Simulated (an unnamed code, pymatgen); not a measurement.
# Lattice constants of PdSb₂: measured and computed

PdSb₂ in the cubic space group Pa3̄, with a = 6.464 Å, as measured (doi:10.1002/zaac.19946200302). The cell and the atoms were relaxed at zero pressure with four functionals in the unnamed code.

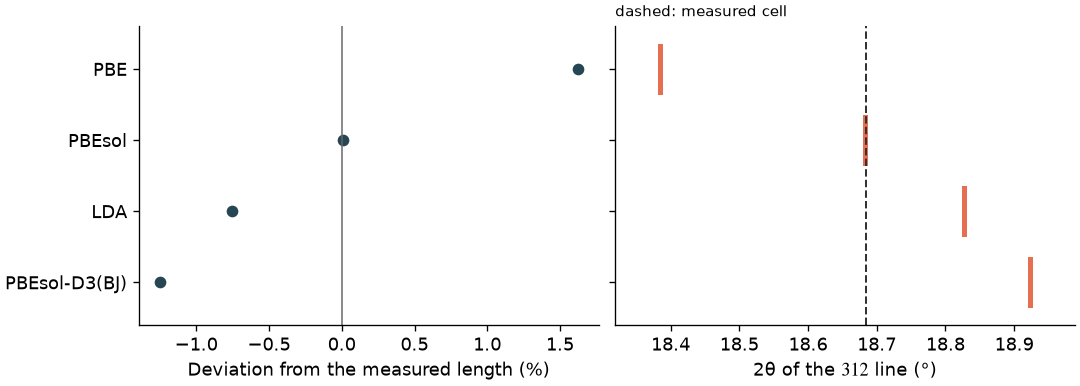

PBEsol comes closest to the measured volume (0.0 %); PBEsol-D3(BJ) gives the smallest cell (−3.7 %) and PBE the largest (+4.9 %). LDA, PBEsol and PBE follow in their usual order: LDA binds most strongly, PBE least. The dispersion correction in PBEsol-D3(BJ) makes the cell's volume 3.7 % smaller than with PBEsol alone. In a powder pattern that matters: with Ag Kα radiation (0.5609 Å) the (312) line stands at 18.68° for the measured cell and between 18.38° and 18.92° for the computed ones, a smaller cell giving the larger angle. The computed cells leave out thermal expansion and zero-point motion, which usually make a real cell slightly larger; the temperature of the measurement isn't recorded.

```
   functional  a (Å)  volume (%)
     measured  6.464            
PBEsol-D3(BJ)  6.383        −3.7
          LDA  6.415        −2.2
       PBEsol  6.465        +0.0
          PBE  6.569        +4.9
```

Measured cost of the runs behind these results (Sb2Pd), all on 4 threads of Intel Xeon Platinum 8375C at 2.90GHz (Ice Lake), shared host:

| program | run | level | atoms | k-mesh | cutoff | wall time |
| --- | --- | --- | --- | --- | --- | --- |
| pymatgen | X-ray powder pattern | – | – | – | – | 1.6 s |
| unnamed code | cell relaxation | PBEsol | 12 | 5×5×5 | 420 eV | 20 s |
| unnamed code | cell relaxation | PBEsol-D3(BJ) | 12 | 5×5×5 | 420 eV | 26 s |
| unnamed code | cell relaxation | LDA | 12 | 5×5×5 | 420 eV | 24 s |
| unnamed code | cell relaxation | PBE | 12 | 5×5×5 | 420 eV | 23 s |
